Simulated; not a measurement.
# GdTa3O: one candidate of a structure search, part 2 of 4

The task: take a trial cell of GdTa3O to zero force and stress.

DFT PBE, scalar-relativistic, plane waves, PAW.

**3. Rough relaxation on the coarse mesh**

File input.yaml:

```yaml
crystal:
  lattice:
    - [4.44266627, 0.0, 0.0]
    - [0.0, 4.44266627, 0.0]
    - [0.0, 0.0, 4.44266627]
  atoms:
    - { symbol: Gd, position: [0.5, 0.5, 0.5], spin: 7.0 }
    - { symbol: Ta, position: [0.5, 0.5, 0.0] }
    - { symbol: Ta, position: [0.0, 0.5, 0.5] }
    - { symbol: Ta, position: [0.5, 0.0, 0.5] }
    - { symbol: O, position: [0.0, 0.0, 0.0] }
basis:
  ecutwfc: 420
kpoints:
  mp_grid: { grid: [4, 4, 4] }
hamiltonian:
  xc: pbe
scf:
  occupations: { method: gaussian, width: 0.1 }
  lower_state_search: "off"
output:
  forces: true
  stress: true
  eigenvalues: true
  populations: true
magnetization:
  spin_polarized: true
relax:
  adjacent_minimum: "off"
  f_tol: 0.04
  max_steps: 70
  cell: { stress_tol: 0.4 }
```

Command:

```
> dft run input.yaml --threads 1 --pin off --max-ram 2560MiB --backend cpu --events-out ev --progress --plain --runs-dir out
```

The log of the run:

```text
Warning: RAYON_NUM_THREADS=1 ignored (pool sized by the plan → 1); use --threads N
Gd: projections on atomic orbitals take those of the free atom [Kr 4d10] 4f7 5s2 5p6 5d1 6s2, of charge +0.00 (hamiltonian.pseudopotentials.projection_atoms); the dataset's partial waves leave at most 2.5e-4 of an orbital's norm unspanned inside its sphere
Engine: dft, x86_64-unknown-linux-gnu
Pseudopotentials: kind: paw
Pseudopotential: Gd, paw, valence charge 18, recommended cutoff 420 eV (normal), Gd.paw
Pseudopotential: Ta, paw, valence charge 13, recommended cutoff 420 eV (normal), Ta.paw
Pseudopotential: O, paw, valence charge 6, recommended cutoff 420 eV (normal), O.paw
Functional definition: PBE
  parameter kappa = 0.804
  parameter beta = 0.06672455060314922
  exchange = pbe_x(kappa = kappa, mu = beta*pi^2/3)
  correlation = pbe_c(beta = beta)
Crystal: 5 atoms, lattice volume = 87.686 Å³
Basis set: ecut = 420 eV, 1743 PW (Γ), exchange–correlation on 60×60×60 points (8 copies of the dense FFT grid, shifted against one another)
Bands: 42, of which v1, the nominal top of the filled ones, is band 32 counted from 1 (31 counted from 0)
Symmetry: 48 space group operations
Space group: Pm-3m (ITA 221), of the structure as read, at distance tolerance 4.4e-5 Å
Magnetic group: BNS 221.92 (UNI 1594), of the structure as read, at distance tolerance 4.4e-5 Å
k-points: 10 of 64
Non-local potential: Gd, projectors of the file, l = 0: 3, l = 1: 2, l = 2: 2, l = 3: 3
Non-local potential: Ta, projectors of the file, l = 0: 3, l = 1: 2, l = 2: 2, l = 3: 1
Non-local potential: O, projectors of the file, l = 0: 2, l = 1: 2, l = 2: 1
PAW form: soft (Blöchl's): semilocal exchange-correlation on the pseudo side does not see the compensation charge
PAW one-centre angular grid: Gd, 590 points (default); XC on 64 Gauss nodes
PAW one-centre angular grid: Ta, 590 points (default); XC on 64 Gauss nodes
PAW one-centre angular grid: O, 110 points (default); XC on 64 Gauss nodes
Initial density: superposition of atomic densities (chi_scale 0.1, normalization cell, long waves kept (reshape's long-wave potential 0.02 eV rms))
Starting moments: Σ|m| = 7 μB on 1 of 5 sites
Initial wavefunctions: pseudopotential atomic-orbital guess
Functional: x = pbe(κ = 0.804, μ = 0.2195149727645171), c = pbe(β = 0.06672455060314922)
SCF iter   1: F=—  HF=-39747.178593 eV  |F-HF|=—  |Δ(HF+E_count)|=         —  Δρ=5.09e-1 (↑2.23e-1 ↓5.09e-1)  dr2=7.78e2  dr2_m=2.35e1  M=0.710 μB ∫|m|=0.833 μB  β_m=0.02  ethr=3.10e-3  ⟨swp⟩=6.8  Hψ=3591  notcnv=0
Mixer restart at iter 1: flushing history
preconditioner: auto → Kerker (q_TF=auto, 2.582 Å⁻¹)  [metal: Δε(μ)=0.007 eV  Ē_g=7.805 eV  σ=0.100 eV  W_gap=0.04  n_scr=26 (ndim 8)  ℏωp=22.1 eV  f_vac=0.000  D(μ)=4.42/eV (n_scr^D=32)]
spin=Collinear: Kerker preconditioning applied to the charge; magnetization (m = ρ↑ − ρ↓) channel mixes plain (no charge-response kernel on spin).
SCF iter   2: F=—  HF=-39732.100637 eV  |F-HF|=—  |Δ(HF+E_count)|=    1.51e1  Δρ=4.65e-1 (↑2.08e-1 ↓4.65e-1)  dr2=6.79e2  dr2_m=2.00e1  M=0.772 μB ∫|m|=0.961 μB  β_m=0.03  ethr=3.10e-3  ⟨swp⟩=2.6  Hψ=1526  notcnv=0  defer=51
Mixer restart at iter 2: flushing history
SCF iter   3: F=—  HF=-39719.439302 eV  |F-HF|=—  |Δ(HF+E_count)|=    1.27e1  Δρ=3.93e-1 (↑1.91e-1 ↓3.93e-1)  dr2=5.43e2  dr2_m=1.39e1  M=1.158 μB ∫|m|=1.391 μB  β_m=0.03  ethr=3.10e-3  ⟨swp⟩=3.0  Hψ=1469  notcnv=0  defer=52
Mixer restart at iter 3: flushing history
SCF iter   4: F=—  HF=-39709.366875 eV  |F-HF|=—  |Δ(HF+E_count)|=    1.01e1  Δρ=3.00e-1 (↑1.71e-1 ↓3.00e-1)  dr2=3.93e2  dr2_m=7.51e0  M=1.524 μB ∫|m|=2.296 μB  β_m=0.04  ethr=3.10e-3  ⟨swp⟩=3.2  Hψ=1489  notcnv=0  defer=51
Mixer restart at iter 4: flushing history
SCF iter   5: F=—  HF=-39701.620428 eV  |F-HF|=—  |Δ(HF+E_count)|=    7.75e0  Δρ=1.98e-1 (↑1.48e-1 ↓1.98e-1)  dr2=2.44e2  dr2_m=2.45e0  M=2.653 μB ∫|m|=3.551 μB  β_m=0.07  ethr=3.10e-3  ⟨swp⟩=3.7  Hψ=1455  notcnv=0  defer=49
Mixer restart at iter 5: flushing history
SCF iter   6: F=—  HF=-39694.188300 eV  |F-HF|=—  |Δ(HF+E_count)|=    7.43e0  Δρ=1.56e-1 (↑1.14e-1 ↓1.56e-1)  dr2=1.31e2  dr2_m=1.98e0  M=3.911 μB ∫|m|=4.927 μB  β_m=0.30  ethr=3.10e-3  ⟨swp⟩=4.7  Hψ=1656  notcnv=0  defer=62
SCF iter   7: F=—  HF=-39722.746477 eV  |F-HF|=—  |Δ(HF+E_count)|=    2.86e1  Δρ=4.78e-1 (↑2.03e-1 ↓4.78e-1)  dr2=4.95e2  dr2_m=1.68e1  M=0.951 μB ∫|m|=1.002 μB  β_m=0.03  ethr=3.10e-3  ⟨swp⟩=5.3  Hψ=2975  notcnv=0  defer=60
Mixer restart at iter 7: flushing history
SCF iter   8: F=—  HF=-39706.593240 eV  |F-HF|=—  |Δ(HF+E_count)|=    1.62e1  Δρ=4.34e-1 (↑1.83e-1 ↓4.34e-1)  dr2=4.13e2  dr2_m=1.42e1  M=0.945 μB ∫|m|=1.038 μB  β_m=0.03  ethr=3.10e-3  ⟨swp⟩=2.8  Hψ=1567  notcnv=0  defer=60
Mixer restart at iter 8: flushing history
SCF iter   9: F=—  HF=-39693.613377 eV  |F-HF|=—  |Δ(HF+E_count)|=    1.30e1  Δρ=3.62e-1 (↑1.55e-1 ↓3.62e-1)  dr2=3.01e2  dr2_m=9.98e0  M=1.015 μB ∫|m|=1.316 μB  β_m=0.03  ethr=3.10e-3  ⟨swp⟩=3.5  Hψ=1641  notcnv=0  defer=60
Mixer restart at iter 9: flushing history
SCF iter  10: F=—  HF=-39684.609637 eV  |F-HF|=—  |Δ(HF+E_count)|=    9.00e0  Δρ=2.17e-1 (↑1.15e-1 ↓2.17e-1)  dr2=1.37e2  dr2_m=3.16e0  M=1.404 μB ∫|m|=2.674 μB  β_m=0.30  ethr=3.10e-3  ⟨swp⟩=3.9  Hψ=1711  notcnv=0  defer=64
SCF iter  11: F=—  HF=-39680.245879 eV  |F-HF|=—  |Δ(HF+E_count)|=    4.36e0  Δρ=1.63e-1 (↑1.17e-1 ↓1.63e-1)  dr2=1.03e2  dr2_m=8.28e-1  M=1.562 μB ∫|m|=2.568 μB  β_m=0.30  ethr=3.10e-3  ⟨swp⟩=4.0  Hψ=1729  notcnv=0  defer=60
SCF iter  12: F=—  HF=-39677.437114 eV  |F-HF|=—  |Δ(HF+E_count)|=    2.81e0  Δρ=8.44e-2 (↑7.50e-2 ↓8.44e-2)  dr2=3.59e0  dr2_m=4.34e0  M=3.273 μB ∫|m|=4.306 μB  β_m=1.00  ethr=3.10e-3  ⟨swp⟩=4.0  Hψ=1563  notcnv=1  defer=59
SCF iter  13: F=—  HF=-39677.201919 eV  |F-HF|=—  |Δ(HF+E_count)|=   2.35e-1  Δρ=1.01e-1 (↑4.58e-2 ↓1.01e-1)  dr2=1.91e1  dr2_m=6.48e-1  M=3.775 μB ∫|m|=4.940 μB  β_m=1.00  ethr=3.10e-3  ⟨swp⟩=3.9  Hψ=1890  notcnv=0  defer=53
SCF iter  14: F=—  HF=-39676.697059 eV  |F-HF|=—  |Δ(HF+E_count)|=   5.05e-1  Δρ=3.23e-2 (↑1.22e-2 ↓3.23e-2)  dr2=1.46e0  dr2_m=9.43e-2  M=3.548 μB ∫|m|=5.311 μB  β_m=1.00  ethr=3.10e-3  ⟨swp⟩=3.6  Hψ=1882  notcnv=0  defer=49
SCF iter  15: F=—  HF=-39676.897659 eV  |F-HF|=—  |Δ(HF+E_count)|=   2.01e-1  Δρ=2.16e-2 (↑2.15e-2 ↓2.16e-2)  dr2=2.01e0  dr2_m=2.53e-3  M=3.395 μB ∫|m|=5.342 μB  β_m=0.30  ethr=2.31e-3  ⟨swp⟩=2.9  Hψ=1225  notcnv=0  defer=42
Mixer restart at iter 15: flushing history
spin-set hold released at iteration 15 (site moments contracting): the magnetisation degrees of freedom join the quasi-Newton model from the next iteration; the mixer history was flushed
SCF iter  16: F=—  HF=-39677.948652 eV  |F-HF|=—  |Δ(HF+E_count)|=    1.05e0  Δρ=7.74e-2 (↑4.79e-2 ↓7.74e-2)  dr2=1.50e1  dr2_m=1.91e-1  M=4.043 μB ∫|m|=5.587 μB  β_m=0.15  ethr=2.31e-3  ⟨swp⟩=4.2  Hψ=1615  notcnv=0  defer=43  recentre
SCF iter  17: F=—  HF=-39677.402316 eV  |F-HF|=—  |Δ(HF+E_count)|=   5.46e-1  Δρ=6.38e-2 (↑4.04e-2 ↓6.38e-2)  dr2=1.09e1  dr2_m=1.25e-1  M=3.135 μB ∫|m|=5.081 μB  β_m=0.05  ethr=2.31e-3  ⟨swp⟩=3.6  Hψ=1715  notcnv=0  defer=44
SCF iter  18: F=—  HF=-39677.257579 eV  |F-HF|=—  |Δ(HF+E_count)|=   1.45e-1  Δρ=2.40e-2 (↑9.47e-3 ↓2.40e-2)  dr2=2.41e-1  dr2_m=2.17e-1  M=3.682 μB ∫|m|=5.774 μB  β_m=0.05  ethr=2.31e-3  ⟨swp⟩=3.0  Hψ=1269  notcnv=0  defer=45
SCF iter  19: F=—  HF=-39677.472706 eV  |F-HF|=—  |Δ(HF+E_count)|=   2.15e-1  Δρ=3.94e-2 (↑1.06e-2 ↓3.94e-2)  dr2=1.13e0  dr2_m=4.59e-1  M=3.957 μB ∫|m|=5.883 μB  β_m=0.08  ethr=3.83e-4  ⟨swp⟩=2.5  Hψ=1311  notcnv=0  defer=41
SCF iter  20: F=—  HF=-39677.687447 eV  |F-HF|=—  |Δ(HF+E_count)|=   2.15e-1  Δρ=4.97e-2 (↑1.86e-2 ↓4.97e-2)  dr2=1.86e0  dr2_m=8.21e-1  M=4.319 μB ∫|m|=6.021 μB  β_m=0.30  ethr=3.83e-4  ⟨swp⟩=2.5  Hψ=1330  notcnv=0  defer=41
SCF iter  21: F=—  HF=-39677.667823 eV  |F-HF|=—  |Δ(HF+E_count)|=   1.96e-2  Δρ=4.74e-2 (↑1.55e-2 ↓4.74e-2)  dr2=1.43e0  dr2_m=7.50e-1  M=4.455 μB ∫|m|=5.991 μB  β_m=0.32  ethr=3.83e-4  ⟨swp⟩=1.6  Hψ=882  notcnv=0  defer=40
SCF iter  22: F=—  HF=-39677.696210 eV  |F-HF|=—  |Δ(HF+E_count)|=   2.84e-2  Δρ=4.44e-2 (↑1.48e-2 ↓4.44e-2)  dr2=1.25e0  dr2_m=6.63e-1  M=4.713 μB ∫|m|=5.999 μB  β_m=0.13  ethr=3.83e-4  ⟨swp⟩=1.6  Hψ=873  notcnv=0  defer=39
SCF iter  23: F=—  HF=-39677.699400 eV  |F-HF|=—  |Δ(HF+E_count)|=   3.19e-3  Δρ=4.04e-2 (↑1.21e-2 ↓4.04e-2)  dr2=9.93e-1  dr2_m=5.29e-1  M=4.899 μB ∫|m|=5.990 μB  β_m=0.02  ethr=3.83e-4  ⟨swp⟩=1.4  Hψ=827  notcnv=0  defer=39
SCF iter  24: F=—  HF=-39677.674322 eV  |F-HF|=—  |Δ(HF+E_count)|=   2.51e-2  Δρ=3.72e-2 (↑1.79e-2 ↓3.72e-2)  dr2=4.31e-1  dr2_m=6.05e-1  M=5.071 μB ∫|m|=5.943 μB  β_m=0.06  ethr=3.83e-4  ⟨swp⟩=2.0  Hψ=920  notcnv=0  defer=39
SCF iter  25: F=—  HF=-39677.798916 eV  |F-HF|=—  |Δ(HF+E_count)|=   1.25e-1  Δρ=3.13e-2 (↑1.00e-2 ↓3.13e-2)  dr2=1.40e0  dr2_m=1.22e-1  M=5.372 μB ∫|m|=6.138 μB  β_m=0.23  ethr=3.83e-4  ⟨swp⟩=2.2  Hψ=1317  notcnv=0  defer=39
SCF iter  26: F=—  HF=-39677.737813 eV  |F-HF|=—  |Δ(HF+E_count)|=   6.11e-2  Δρ=1.51e-2 (↑1.51e-2 ↓1.13e-2)  dr2=2.61e-1  dr2_m=2.49e-2  M=6.129 μB ∫|m|=6.429 μB  β_m=0.62  ethr=3.83e-4  ⟨swp⟩=2.5  Hψ=1312  notcnv=0  defer=39
SCF iter  27: F=—  HF=-39677.746965 eV  |F-HF|=—  |Δ(HF+E_count)|=   9.15e-3  Δρ=1.24e-2 (↑1.24e-2 ↓4.89e-3)  dr2=1.35e-1  dr2_m=4.30e-2  M=5.578 μB ∫|m|=6.117 μB  β_m=0.57  ethr=3.83e-4  ⟨swp⟩=2.8  Hψ=1455  notcnv=0  defer=48
SCF iter  28: F=—  HF=-39677.739734 eV  |F-HF|=—  |Δ(HF+E_count)|=   7.23e-3  Δρ=9.92e-3 (↑8.13e-3 ↓9.92e-3)  dr2=4.76e-2  dr2_m=6.02e-2  M=5.499 μB ∫|m|=6.210 μB  β_m=0.56  ethr=2.14e-4  ⟨swp⟩=2.4  Hψ=1106  notcnv=0  defer=48
SCF iter  29: F=—  HF=-39677.744382 eV  |F-HF|=—  |Δ(HF+E_count)|=   4.65e-3  Δρ=6.00e-3 (↑2.02e-3 ↓6.00e-3)  dr2=4.89e-2  dr2_m=9.59e-3  M=5.571 μB ∫|m|=6.286 μB  β_m=0.69  ethr=7.56e-5  ⟨swp⟩=1.8  Hψ=941  notcnv=0  defer=48
SCF iter  30: F=—  HF=-39677.746710 eV  |F-HF|=—  |Δ(HF+E_count)|=   2.33e-3  Δρ=4.76e-3 (↑4.76e-3 ↓2.43e-3)  dr2=3.01e-2  dr2_m=4.07e-3  M=5.412 μB ∫|m|=6.270 μB  β_m=0.85  ethr=7.56e-5  ⟨swp⟩=2.3  Hψ=996  notcnv=0  defer=48
SCF iter  31: F=—  HF=-39677.753755 eV  |F-HF|=—  |Δ(HF+E_count)|=   7.04e-3  Δρ=4.61e-3 (↑4.61e-3 ↓4.34e-3)  dr2=6.30e-2  dr2_m=2.30e-3  M=5.220 μB ∫|m|=6.367 μB  β_m=0.68  ethr=4.79e-5  ⟨swp⟩=1.2  Hψ=903  notcnv=0  defer=48
SCF iter  32: F=—  HF=-39677.751283 eV  |F-HF|=—  |Δ(HF+E_count)|=   2.47e-3  Δρ=1.77e-3 (↑1.77e-3 ↓1.76e-3)  dr2=1.60e-3  dr2_m=2.25e-3  M=5.002 μB ∫|m|=6.547 μB  β_m=0.91  ethr=4.79e-5  ⟨swp⟩=2.2  Hψ=1207  notcnv=0  defer=48
SCF iter  33: F=—  HF=-39677.751731 eV  |F-HF|=—  |Δ(HF+E_count)|=   4.47e-4  Δρ=6.62e-4 (↑4.75e-4 ↓6.62e-4)  dr2=1.12e-4  dr2_m=2.41e-4  M=5.130 μB ∫|m|=6.515 μB  β_m=0.92  ethr=2.54e-6  ⟨swp⟩=2.0  Hψ=1418  notcnv=0  defer=41
SCF iter  34: F=—  HF=-39677.752054 eV  |F-HF|=—  |Δ(HF+E_count)|=   3.24e-4  Δρ=3.82e-4 (↑3.76e-4 ↓3.82e-4)  dr2=5.60e-4  dr2_m=1.23e-5  M=5.058 μB ∫|m|=6.555 μB  β_m=0.92  ethr=1.77e-7  ⟨swp⟩=2.9  Hψ=1516  notcnv=0  defer=41
SCF iter  35: F=—  HF=-39677.752025 eV  |F-HF|=—  |Δ(HF+E_count)|=   2.99e-5  Δρ=1.30e-4 (↑7.37e-5 ↓1.30e-4)  dr2=3.86e-5  dr2_m=1.29e-6  M=5.060 μB ∫|m|=6.558 μB  β_m=0.96  ethr=1.77e-7  ⟨swp⟩=2.0  Hψ=991  notcnv=0  defer=41
SCF iter  36: F=—  HF=-39677.753846 eV  |F-HF|=—  |Δ(HF+E_count)|=   1.82e-3  Δρ=3.51e-5 (↑3.44e-5 ↓3.51e-5)  dr2=1.68e-6  dr2_m=5.20e-7  M=5.068 μB ∫|m|=6.554 μB  β_m=0.91  ethr=6.13e-8  ⟨swp⟩=2.0  Hψ=1381  notcnv=0  defer=41
SCF iter  37: F=—  HF=-39677.753846 eV  |F-HF|=—  |Δ(HF+E_count)|=   2.67e-7  Δρ=7.99e-6 (↑7.57e-6 ↓7.99e-6)  dr2=1.14e-7  dr2_m=6.51e-9  M=5.067 μB ∫|m|=6.555 μB  β_m=0.95  ethr=2.67e-9  ⟨swp⟩=2.0  Hψ=1220  notcnv=0  defer=41
iter 38 did not close the SCF: its close was put off until two iterations running show no level that it waits for move by more than its bar (scf_convergence_deferred on its scf_iter line)
SCF iter  38: F=-39677.753846 eV  HF=-39677.753846 eV  |F-HF|=5.66e-8  |Δ(HF+E_count)|=   1.95e-8  Δρ=3.93e-6 (↑3.93e-6 ↓3.59e-6)  dr2=4.57e-8  dr2_m=6.18e-10  M=5.067 μB ∫|m|=6.555 μB  β_m=0.89  ethr=1.59e-10  ⟨swp⟩=11.9  Hψ=4142  notcnv=0
iter 39 did not close the SCF: its close was put off until two iterations running show no level that it waits for move by more than its bar (scf_convergence_deferred on its scf_iter line)
SCF iter  39: F=-39677.753846 eV  HF=-39677.753846 eV  |F-HF|=1.80e-9  |Δ(HF+E_count)|=   2.69e-9  Δρ=8.65e-7 (↑6.58e-7 ↓8.65e-7)  dr2=2.35e-9  dr2_m=9.14e-11  M=5.067 μB ∫|m|=6.555 μB  β_m=0.94  ethr=7.25e-11  ⟨swp⟩=2.4  Hψ=2384  notcnv=0
SCF iter  40: F=-39677.753846 eV  HF=-39677.753846 eV  |F-HF|=3.71e-10  |Δ(HF+E_count)|=  1.02e-10  Δρ=3.76e-7 (↑2.39e-7 ↓3.76e-7)  dr2=3.89e-10  dr2_m=1.57e-11  M=5.067 μB ∫|m|=6.555 μB  ethr=3.73e-12  ⟨swp⟩=1.6  Hψ=1984  notcnv=0
SCF 1 converged in 40 iterations: F = -39677.753846 eV  dr2 = 3.89e-10
relax step   1: F+E_penalty+E_count = -39677.75384641 eV  Δ(F+E_penalty+E_count) = +0.000e0 eV  max|allowed force component| = 4.102e-29 eV/Å  Δτ_max = 0.0000 Å  P = +35.268 GPa  Ω = 87.686 Å³  (40 SCF iters, dr2 threshold 1.00e-7 eV, accepted)
[... 25 lines left out ...]
relax step   2: F+E_penalty+E_count = -39679.62239332 eV  Δ(F+E_penalty+E_count) = -1.869e0 eV  max|allowed force component| = 1.086e-29 eV/Å  Δτ_max = 0.0000 Å  P = +11.962 GPa  Ω = 101.146 Å³  energy of the carried Pulay correction = -1.689e-2 eV  (16 SCF iters, dr2 threshold 5.00e-7 eV, accepted)
[... 44 lines left out ...]
relax step   4: F+E_penalty+E_count = -39680.05059765 eV  Δ(F+E_penalty+E_count) = -3.462e-2 eV  max|allowed force component| = 1.057e-29 eV/Å  Δτ_max = 0.0000 Å  P = -1.252 GPa  Ω = 116.129 Å³  energy of the carried Pulay correction = -3.308e-2 eV  (15 SCF iters, dr2 threshold 5.00e-7 eV, accepted)
[... 41 lines left out ...]
relax step   6: F+E_penalty+E_count = -39680.17196362 eV  Δ(F+E_penalty+E_count) = -1.124e-1 eV  max|allowed force component| = 1.692e-29 eV/Å  Δτ_max = 0.0000 Å  P = +1.156 GPa  Ω = 114.391 Å³  stress off target by 1.16e0 GPa  SCF on the basis re-selected at this cell (its energy is not comparable with the rows above)  (13 SCF iters)
[... 33 lines left out ...]
relax step   8: F+E_penalty+E_count = -39680.17868867 eV  Δ(F+E_penalty+E_count) = -1.630e-3 eV  max|allowed force component| = 1.154e-29 eV/Å  Δτ_max = 0.0000 Å  P = +0.160 GPa  Ω = 116.033 Å³  stress off target by 1.60e-1 GPa  SCF on the basis re-selected at this cell (its energy is not comparable with the rows above)  (6 SCF iters)
[... 1 line left out ...]
SCF converged after 6 iterations
Magnetization: 4.7558 μB (33.8779 up, 29.1221 down)
Absolute magnetization: 8.1331 μB (∫|ρ↑−ρ↓|, with the PAW one-centre terms)
Spin contamination: 1.6048 ħ² per cell (⟨S²⟩ above its minimum at these occupations)
Per-site moments (μB) at R_I (Å): [(6.2513529097347185, 1.0059773612190934), (-0.30360985786413025, 1.0059773612190934), (-0.30360985786412964, 1.0059773612190934), (-0.3036098578641308, 1.0059773612190934), (0.09963190411852683, 1.4226668276763397)]
Free energy (F): -39680.178689 eV
Harris-Foulkes:  -39680.178689 eV  (|F-HF|=3.38e-9)
Internal energy: -39680.144742 eV  (E = F + TS)
E sigma→0 (E₀):  -39680.161715 eV
Entropy (-TS):   -0.033947 eV (-6.789 meV/atom)
Fermi energy:    11.479699 eV
--- Per-component energies (eV) ---
  E_band       = -617.642407
  E_kinetic    = 1680.635670
  E_local      = -6008.235020  (includes V_loc(G=0)·N_el)
  E_nonlocal   = 381.328359
  E_hartree    = 2378.619563
  E_xc         = -959.229231
  E_vxc        = -955.373871  (∫ρ·V_xc dr)
  E_paw        = -31793.194209  (= ΣΔE_a)
  E_vpaw       = -473.241542  (= ΣTr[D̂ρ^β])
  E_aug_tail   = 0.002593  (compensation charges beyond the density's cutoff)
  E_ewald      = -5360.072467
  E_smearing   = -0.033947  (= −TS)
  E_closure    = 0.000000  (closes the sum)
  Σ components = -39680.178689   (vs F -39680.178689, Δ=0.00e0)
--- Forces (eV/Å), atoms counted from 1 ---
  atom   1  Gd     0.00000000    -0.00000000    -0.00000000
  atom   2  Ta    -0.00000000    -0.00000000     0.00000000
  atom   3  Ta    -0.00000000     0.00000000     0.00000000
  atom   4  Ta     0.00000000    -0.00000000    -0.00000000
  atom   5  O     -0.00000000     0.00000000    -0.00000000
  max |Σ_I F_I| component: 2.64e-29 eV/Å
--- Stress (GPa, compression-positive) ---
        0.160113      -0.000000       0.000000
       -0.000000       0.160113      -0.000000
        0.000000      -0.000000       0.160113
  P = ⅓ Tr σ = 0.1601 GPa (1.601 kbar)
--- Band table (eV; the first three rows and the last of 20) ---
[... 4 lines left out ...]
--- Relaxed structure (6 steps of the walk, 6 accepted, 2 SCFs on fresh bases) ---
  F+E_penalty+E_count = -39680.17868867 eV   max|allowed force component| = 1.154e-29 eV/Å   (the final SCF, on the basis selected at the relaxed cell)
  cell:  # Å, volume = 116.0333 Å³
    - [4.877465993789543, -4.750251037962918e-33, 1.7333369499485123e-33]
    - [-5.0070416972145494e-33, 4.877465993789543, 2.311115933264683e-33]
    - [1.9901276092001438e-33, 2.311115933264683e-33, 4.877465993789543]
  atoms:
    - { symbol: Gd, position: [0.5, 0.5, 0.5] }
    - { symbol: Ta, position: [0.5, 0.5, -4.5157049955245723e-38] }
    - { symbol: Ta, position: [-3.7423905125689706e-36, 0.5, 0.5] }
    - { symbol: Ta, position: [0.5, 1.9248192527837957e-36, 0.5] }
    - { symbol: O, position: [6.982408845055559e-36, -3.330332428040557e-37, -2.7094229946581255e-37] }
--- Löwdin populations: 5 sites ---
  site symbol       q [e]    m [muB]
     0     Gd     19.4438     6.4498
     1     Ta     12.2357    -0.5896
     2     Ta     12.2357    -0.5896
     3     Ta     12.2357    -0.5896
     4      O      6.6158     0.1170
  spilling = 0.003702 (of n_electrons = 63.000000)
```

Wall time 68 s (1 thread of Intel Xeon Platinum 8259CL at 2.50GHz (Skylake/Cascade Lake), shared host); peak memory 0.53 GiB.

Step by step:

| step | energy from step 1 (eV/cell) | largest force component (eV/Å) | pressure (GPa) | volume (Å³) |
| --- | --- | --- | --- | --- |
| 1 | 0.0000 | 0.0000 | 35.27 | 87.69 |
| 2 | -1.8685 | 0.0000 | 11.96 | 101.15 |
| 3 | -2.2621 | 0.0000 | 3.52 | 109.77 |
| 4 | -2.2968 | 0.0000 | -1.25 | 116.13 |
| 5 | -2.3057 | 0.0000 | -0.06 | 114.39 |
| 6 | -2.4181 | 0.0000 | 1.16 | 114.39 |
| 7 | -2.4232 | 0.0000 | 0.16 | 116.03 |
| 8 | -2.4248 | 0.0000 | 0.16 | 116.03 |

Step 1 is the start. Steps 6, 8 each repeat the geometry before them on a plane-wave basis chosen anew, so the energy can jump there without any move.

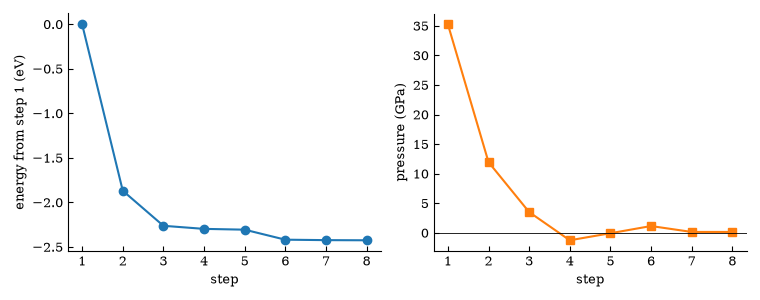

Energy and pressure along the relaxation.

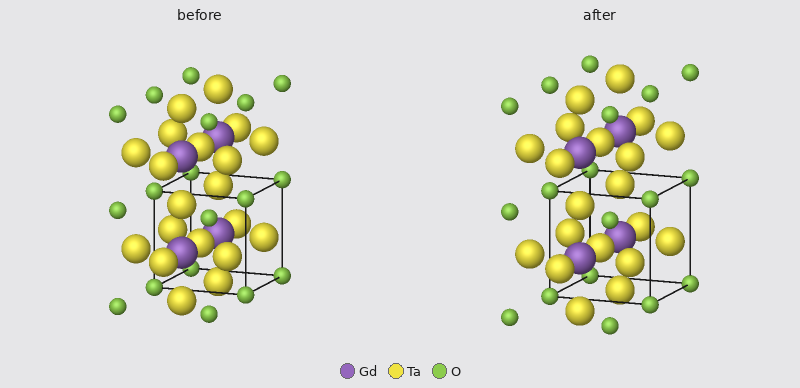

The structure before (left) and after (right) the relaxation, drawn at the same scale.

|  | before | after | change |
| --- | --- | --- | --- |
| a (Å) | 4.443 | 4.877 | +9.8 % |
| b (Å) | 4.443 | 4.877 | +9.8 % |
| c (Å) | 4.443 | 4.877 | +9.8 % |
| volume (Å³/atom) | 17.54 | 23.21 | +32.3 % |
| shortest distance (Å) | 2.221 | 2.439 | +9.8 % |
| space group (0.01 Å) | Pm-3m | Pm-3m | same |

Forces and stress were held to the start's 48 operations: a distortion of lower symmetry was not tested.

By site:

| atom | moment in the atom's sphere (μB) | Löwdin electrons |
| --- | --- | --- |
| Gd1 | 6.25 | 19.44 |
| Ta2 | -0.30 | 12.24 |
| Ta3 | -0.30 | 12.24 |
| Ta4 | -0.30 | 12.24 |
| O5 | 0.10 | 6.62 |

The Löwdin counts miss 0.23 of the 63 electrons, which the atomic orbitals do not span, so they are no charges.

(Part 2 of 4 ends here.)
